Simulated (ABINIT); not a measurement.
# HgS (Cinnabar): changed settings of a GW run in ABINIT

Aim: change inputs of a GW run on HgS (Cinnabar) and see what moves.

Program: ABINIT 10.8.3. Level of theory: PBE and many-body steps on it, plane waves. Results are calculated unless marked as measured.

## (1) The starting structure

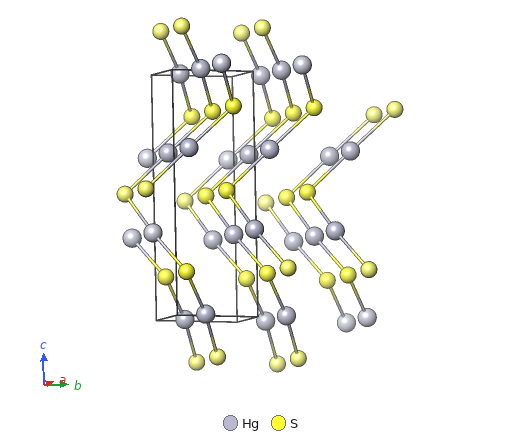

The cell as given, slightly off an axis (mercury light grey, sulfur yellow). 2×2×1 cells are drawn. Some periodic images of atoms are drawn too.

The cell and positions come from the Crystallography Open Database and are kept as given unless a step says otherwise. Spin-orbit coupling is left out unless a step names it.

## (2) Screening, 3×3×2 mesh, 340 bands, screening to 152.4 eV

This step: ABINIT 10.8.3; RPA screening on PBE, plane waves, norm-conserving pseudopotentials.

The RPA dielectric matrix is built and inverted for each q.

The input, run.abi:

```
acell 3*1.0 Angstrom
rprim 
  4.145000000008 -0.000000000002 0.000000000000
  -2.072500000002 3.589675298694 0.000000000000
  0.000000000000 0.000000000000 9.496000000000
ntypat 2
znucl 80 16
natom 6
typat 1 1 1 2 2 2
xred 
  0.719800000000 0.000000000000 0.666666666667
  0.000000000000 0.719800000000 0.333333333333
  0.280200000000 0.280200000000 0.000000000000
  0.488900000000 0.000000000000 0.166666666667
  0.000000000000 0.488900000000 0.833333333333
  0.511100000000 0.511100000000 0.500000000000
pp_dirpath "pseudos"
pseudos "Hg.upf, S.upf"
ecut 29
ngkpt 3 3 2
nshiftk 1
shiftk 0 0 0
kptopt 1
chksymbreak 0
istwfk *1
occopt 1
irdwfk 1
optdriver 3
nband 340
ecuteps 5.6
inclvkb 2
awtr 1
symchi 1
indata_prefix "in"
outdata_prefix "out"
tmpdata_prefix "tmp"
```

The run is started by

```bash
$ OMP_NUM_THREADS=1 mpirun -n 16 abinit run.abi > log
```

The log of the run:

```text
.Version 10.8.3 of ABINIT. v10.8.2 released Aug 2026.

 Symmetries : space group P3_2 2 1 (#154); Bravais hP (primitive hexag.)
[... echo of the input left out ...]
== DATASET  1 ==================================================================
-   mpi_nproc: 16, omp_nthreads: 1 (-1 if OMP is not activated)

--- !DatasetInfo
iteration_state: {dtset: 1, }
dimensions: {natom: 6, nkpt: 6, mband: 340, nsppol: 1, nspinor: 1, nspden: 1, mpw: 7195, }
cutoff_energies: {ecut:  29.0, pawecutdg:  -1.0, }
electrons: {nelect:   7.80000000E+01, charge:   0.00000000E+00, occopt:   1.00000000E+00, tsmear:   1.00000000E-02, }

 SCREENING: Calculation of the susceptibility and dielectric matrices

 Based on a program developped by R.W. Godby, V. Olevano, G. Onida, and L. Reining.
 Incorporated in ABINIT by V. Olevano, G.-M. Rignanese, and M. Torrent.
.Using double precision arithmetic ; gwpc =  8

[... cell and pseudopotentials left out ...]
--------------------------------------------------------------------------------

 ==== K-mesh for the wavefunctions ====
 Number of points in the irreducible wedge :     6
[... list of points left out ...]
 Together with  6 symmetry operations and time-reversal symmetry
 yields    18 points in the full Brillouin Zone.

 ==== Q-mesh for the screening function ====
 Number of points in the irreducible wedge :     6
[... list of points left out ...]
 Together with  6 symmetry operations and time-reversal symmetry
 yields    18 points in the full Brillouin Zone.

 setmesh: FFT mesh size selected  =    25x   25x   72
          total number of points  =        45000

 vcoul_init : cutoff-mode = AUXILIARY_FUNCTION
 q-points for optical limit:   1
     1)      0.000010    0.000020    0.000030

- screening: taking advantage of time-reversal symmetry
- Maximum band index for partially occupied states nbvw = 39
- Remaining bands to be divided among processors   nbcw = 301
- Number of bands treated by each node ~18

 Number of electrons calculated from density =   78.0000; Expected =   78.0000
 average of density, n =  0.081805
 r_s =    1.4290
 omega_plasma =   27.5895 [eV]

 calculating chi0 at frequencies [eV] :
  1    0.000000E+00    0.000000E+00
  2    0.000000E+00    2.758954E+01

--------------------------------------------------------------------------------
  q-point number  1        q = ( 0.000000, 0.000000, 0.000000) [r.l.u.]
--------------------------------------------------------------------------------
[... chi0 elements left out ...]
 For q-point:  0.000010 0.000020 0.000030
  dielectric constant =   8.5232
  dielectric constant without local fields =   9.9100

  Average fulfillment of the sum rule on Im[epsilon] for q-point    1 :     82.84  [%]
[... wings left out ...]
  q-point number  2        q = ( 0.333333, 0.000000, 0.000000) [r.l.u.]
--------------------------------------------------------------------------------
[... chi0 elements left out ...]
  Average fulfillment of the sum rule on Im[epsilon] for q-point    2 :     83.88  [%]

 [... 4 further q-points ...]
```

Wall time 2.8 min (16 MPI ranks of Arm Neoverse V1, shared host); peak memory 6.9 GiB.

This step gave:

```
ε∞ with local fields, on this mesh, along the program's q direction : 8.523
the same without local fields                                       : 9.91
plasma frequency                                                    : 27.59 eV
plane waves in the screening matrix                                 : 589
```

Local fields lower ε∞ by 14 %. On a Γ-centred mesh this coarse the value itself is usually too large, while a short band sum pulls it down.

## (3) Base

The self-energy is evaluated for the states that the input lists, and the levels follow from it, in one-shot runs by the linearised quasiparticle equation.

This step: G0W0 on PBE, plane waves, norm-conserving pseudopotentials.

Edit run.abi of step 2 so:

```diff
@@ -27,8 +27,15 @@
 irdwfk 1
-optdriver 3
+optdriver 4
 nband 340
+gwcalctyp 0
+ecutsigx 29
+symsigma 1
+nkptgw 1
+kptgw 
+  0.0000000000 0.0000000000 0.0000000000
+bdgw 
+  38 42
 ecuteps 5.6
-inclvkb 2
-awtr 1
-symchi 1
+irdscr 1
+ppmodel 1
 indata_prefix "in"
```

The log of the run:

```text
.Version 10.8.3 of ABINIT. v10.8.2 released Aug 2026.

 Symmetries : space group P3_2 2 1 (#154); Bravais hP (primitive hexag.)
[... echo of the input left out ...]
== DATASET  1 ==================================================================
-   mpi_nproc: 16, omp_nthreads: 1 (-1 if OMP is not activated)

--- !DatasetInfo
iteration_state: {dtset: 1, }
dimensions: {natom: 6, nkpt: 6, mband: 340, nsppol: 1, nspinor: 1, nspden: 1, mpw: 7195, }
cutoff_energies: {ecut:  29.0, pawecutdg:  -1.0, }
electrons: {nelect:   7.80000000E+01, charge:   0.00000000E+00, occopt:   1.00000000E+00, tsmear:   1.00000000E-02, }

 SIGMA: Calculation of the GW corrections

 Based on a program developped by R.W. Godby, V. Olevano, G. Onida, and L. Reining.
 Incorporated in ABINIT by V. Olevano, G.-M. Rignanese, and M. Torrent.
.Using double precision arithmetic ; gwpc =  8

[... cell and pseudopotentials left out ...]
--------------------------------------------------------------------------------

 ==== K-mesh for the wavefunctions ====
 Number of points in the irreducible wedge :     6
[... list of points left out ...]
 Together with  6 symmetry operations and time-reversal symmetry
 yields    18 points in the full Brillouin Zone.

 ==== Q-mesh for screening function ====
 Number of points in the irreducible wedge :     6
[... list of points left out ...]
 Together with  6 symmetry operations and time-reversal symmetry
 yields    18 points in the full Brillouin Zone.

 vcoul_init : cutoff-mode = AUXILIARY_FUNCTION
 q-points for optical limit:   1
     1)      0.000010    0.000020    0.000030
 setmesh: FFT mesh size selected  =    36x   36x   90
          total number of points  =       116640

 Number of electrons calculated from density =   78.0000; Expected =   78.0000
 average of density, n =  0.081805
 r_s =    1.4290
 omega_plasma =   27.5895 [eV]

 === KS Band Gaps ===
  >>>> For spin  1
   Minimum direct gap =   1.4408 [eV], located at k-point      :   0.0000  0.0000  0.0000
   Fundamental gap    =   1.4408 [eV], Top of valence bands at :   0.0000  0.0000  0.0000
                                       Bottom of conduction at :   0.0000  0.0000  0.0000
 SIGMA fundamental parameters:
 PLASMON POLE MODEL  1
 number of plane-waves for SigmaX                 7195
 number of plane-waves for SigmaC and W            589
 number of plane-waves for wavefunctions          7195
 number of bands                                   340
 number of independent spin polarizations            1
 number of spinorial components                      1
 number of k-points in IBZ                           6
 number of q-points in IBZ                           6
 number of symmetry operations                       6
 number of k-points in BZ                           18
 number of q-points in BZ                           18
 number of frequencies for dSigma/dE                 9
 frequency step for dSigma/dE [eV]                0.25
 number of omega for Sigma on real axis              0
 max omega for Sigma on real axis  [eV]           0.00
 zcut for avoiding poles [eV]                     0.10

 EPSILON^-1 parameters (SCR file):
 dimension of the eps^-1 matrix on file            589
 dimension of the eps^-1 matrix used               589
 number of plane-waves for wavefunctions          7195
 number of bands                                   340
 number of q-points in IBZ                           6
 number of frequencies                               2
 number of real frequencies                          1
 number of imag frequencies                          1

 matrix elements of self-energy operator (all in [eV])

 Perturbative Calculation

--- !SelfEnergy_ee
iteration_state: {dtset: 1, }
kpoint     : [   0.000,    0.000,    0.000, ]
spin       : 1
KS_gap     :    1.441
QP_gap     :    2.306
Delta_QP_KS:    0.866
data: !SigmaeeData |
     Band     E0 <VxcDFT>   SigX SigC(E0)      Z dSigC/dE  Sig(E)    E-E0       E
       38   5.528 -14.925 -17.528   2.029   0.788  -0.269 -15.377  -0.451   5.077
       39   5.528 -14.925 -17.528   2.029   0.788  -0.269 -15.377  -0.451   5.077
       40   6.969 -14.971 -11.802  -2.655   0.805  -0.243 -14.557   0.414   7.383
       41   8.914 -11.785  -7.668  -3.708   0.817  -0.223 -11.451   0.335   9.248
       42   8.914 -11.785  -7.668  -3.708   0.817  -0.223 -11.451   0.335   9.248

== END DATASET(S) ==============================================================
================================================================================

 -outvars: echo values of variables after computation  --------
           etotal      0.0000000000E+00
            nband         340
             nkpt           6
          spgroup         154
 [... the other variables as echoed above ...]

 Calculation completed.
```

The job ended after 15 s (16 MPI ranks; peak memory 5 GiB; 4.1 min of CPU time).

This step gave:

```yaml
g0w0_gap_on_the_points_computed: 2.306 eV
starting_gap_on_the_mesh: 1.441 eV
k_of_the_valence_top: 0, 0, 0
k_of_the_conduction_bottom: 0, 0, 0
z_at_the_valence_top: 0.788
z_at_the_conduction_bottom: 0.805
least_direct_g0w0_gap_on_the_computed_points: 2.306 eV
```

The gap on the mesh goes from 1.44 eV to 2.31 eV, a correction of +0.87 eV.

## (4) Coulomb singularity

Edit run.abi of step 3 so:

```diff
@@ -40,2 +40,3 @@
 ppmodel 1
+gw_icutcoul 0
 indata_prefix "in"
```

The log of the run:

```text
.Version 10.8.3 of ABINIT. v10.8.2 released Aug 2026.

 Symmetries : space group P3_2 2 1 (#154); Bravais hP (primitive hexag.)
[... echo of the input left out ...]
== DATASET  1 ==================================================================
-   mpi_nproc: 16, omp_nthreads: 1 (-1 if OMP is not activated)

--- !DatasetInfo
iteration_state: {dtset: 1, }
dimensions: {natom: 6, nkpt: 6, mband: 340, nsppol: 1, nspinor: 1, nspden: 1, mpw: 7195, }
cutoff_energies: {ecut:  29.0, pawecutdg:  -1.0, }
electrons: {nelect:   7.80000000E+01, charge:   0.00000000E+00, occopt:   1.00000000E+00, tsmear:   1.00000000E-02, }

 SIGMA: Calculation of the GW corrections

 Based on a program developped by R.W. Godby, V. Olevano, G. Onida, and L. Reining.
 Incorporated in ABINIT by V. Olevano, G.-M. Rignanese, and M. Torrent.
.Using double precision arithmetic ; gwpc =  8

[... cell and pseudopotentials left out ...]
--------------------------------------------------------------------------------

 ==== K-mesh for the wavefunctions ====
 Number of points in the irreducible wedge :     6
[... list of points left out ...]
 Together with  6 symmetry operations and time-reversal symmetry
 yields    18 points in the full Brillouin Zone.

 ==== Q-mesh for screening function ====
 Number of points in the irreducible wedge :     6
[... list of points left out ...]
 Together with  6 symmetry operations and time-reversal symmetry
 yields    18 points in the full Brillouin Zone.

 === Spherical cutoff ===

  Cutoff radius .........    16.0017 [Bohr]
  Volume of the sphere ..   17162.85 [Bohr^3]
 q-points for optical limit:   1
     1)      0.000010    0.000020    0.000030
 setmesh: FFT mesh size selected  =    36x   36x   90
          total number of points  =       116640

[...]
number of q-points in IBZ                           6
 number of symmetry operations                       6
 number of k-points in BZ                           18
 number of q-points in BZ                           18
 number of frequencies for dSigma/dE                 9
 frequency step for dSigma/dE [eV]                0.25
 number of omega for Sigma on real axis              0
 max omega for Sigma on real axis  [eV]           0.00
 zcut for avoiding poles [eV]                     0.10

 EPSILON^-1 parameters (SCR file):
 dimension of the eps^-1 matrix on file            589
 dimension of the eps^-1 matrix used               589
 number of plane-waves for wavefunctions          7195
 number of bands                                   340
 number of q-points in IBZ                           6
 number of frequencies                               2
 number of real frequencies                          1
 number of imag frequencies                          1

 matrix elements of self-energy operator (all in [eV])

 Perturbative Calculation

--- !SelfEnergy_ee
iteration_state: {dtset: 1, }
kpoint     : [   0.000,    0.000,    0.000, ]
spin       : 1
KS_gap     :    1.441
QP_gap     :    2.302
Delta_QP_KS:    0.861
data: !SigmaeeData |
     Band     E0 <VxcDFT>   SigX SigC(E0)      Z dSigC/dE  Sig(E)    E-E0       E
       38   5.528 -14.925 -18.127   2.386   0.785  -0.274 -15.566  -0.641   4.887
       39   5.528 -14.925 -18.127   2.386   0.785  -0.274 -15.566  -0.641   4.887
       40   6.969 -14.971 -11.831  -2.866   0.801  -0.248 -14.751   0.220   7.189
       41   8.914 -11.785  -7.602  -4.059   0.810  -0.235 -11.685   0.100   9.014
       42   8.914 -11.785  -7.602  -4.059   0.810  -0.235 -11.685   0.100   9.014

== END DATASET(S) ==============================================================
================================================================================

 -outvars: echo values of variables after computation  --------
           etotal      0.0000000000E+00
            nband         340
             nkpt           6
          spgroup         154
 [... the other variables as echoed above ...]

 Calculation completed.
```

Run time: 15 s. Hardware: 16 MPI ranks; peak memory 4.7 GiB.

This step gave:

```
G0W0 gap on the points computed              : 2.302 eV
starting gap on the mesh                     : 1.441 eV
k of the valence top                         : 0, 0, 0
k of the conduction bottom                   : 0, 0, 0
Z at the valence top                         : 0.785
Z at the conduction bottom                   : 0.801
least direct G0W0 gap on the computed points : 2.302 eV
```

Against G0W0 in ABINIT (3×3×2 mesh, 340 bands, screening to 152.4 eV, Godby-Needs plasmon pole), the gap moves by −0.004 eV.

## (5) The runs together

Times are wall times on 16 MPI ranks of Arm Neoverse V1, shared host, good to a factor of about two. A run's time includes the screening step that it read.

```csv
run,mesh,bands,screening cutoff (eV),DFT gap (eV),gap on the mesh (eV),direct (eV),ε∞ used,time
base,3×3×2,340,152.4,1.441,2.306,2.306,8.52,3 min
Coulomb singularity,3×3×2,340,152.4,1.441,2.302,2.302,8.52,3 min
```

## (6) Summary of results

| Quantity | Value |
| --- | --- |
| base | 2.306 eV |
| Coulomb singularity | 2.302 eV |
| known limits | not at the basis limit; no spin-orbit coupling; coarse k mesh |

Coulomb singularity: −0.004 eV against base (keys changed: gw_icutcoul). Bands and cutoff are finite, so the gap is not at the basis limit. The miss can reach some tenths of an eV and take either sign; the mesh is an error of its own. In the G0W0 runs levels were corrected at 1 k point alone, so a gap called «on the mesh» is the least over those, and an edge elsewhere would be missed. The 3×3×2 mesh is coarse for this cell, which bears on the long-range parts of exchange and screening. The many-body steps are scalar-relativistic: spin-orbit coupling is not in them.

[Paths, hosts, dates, memory and timing lines, banners, echoed tables and standing remarks are left out of the program output.]

[Logs are printed without paths, hosts, clocks, repeated set-up lines and the standing remarks that a program may print on its own settings, such as how far it seeks lower states.]

[Runs of the session that timed out or met a known fault of the program may be left out.]

[Hosts, paths, dates, database ids (printed as entryN), source tags and the programs' standing remarks are cut or masked in the printed files.]

[G0W0 gaps are taken among the corrected bands and points alone; a level outside them can change the order at an edge.]

[Where the unnamed code stands beside ABINIT at settings called matched, ABINIT's density can come from a denser mesh and the files from another edition; pairs whose starting gaps differed by over 0.03 eV were left out, so agreement reads better than it is.]
